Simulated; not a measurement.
# VCl₂O bilayer: density of states by spin

VCl₂O bilayer, a = 3.441 Å and b = 3.569 Å in the plane. Calculated with the PBEsol+U functional (a plane-wave cutoff of 420 eV and 8 × 8 × 1 k-points). An effective U acts on V d (3.25 eV). Moments: V 0.8 μB, all in one direction. Other orders can lie lower. The curves are smoothed (Gaussian, σ = 0.14 eV).

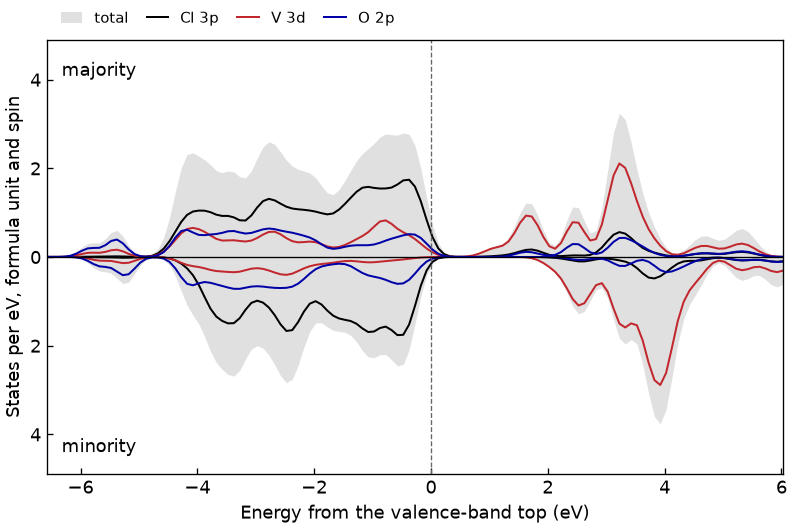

The net spin moment, the surplus of filled majority states, is 1.00 μB per formula unit. The gap is 0.9 eV wide, both spins counted.

The run (SCF, states at listed k-points, fields at the nuclei and DOS, PBEsol+U, spin-polarised, VCl2O, 8 atoms, k-mesh 8×8×1, cutoff 420 eV) took 22 s on 4 threads of AMD EPYC 9R14 (Zen 4), shared host.
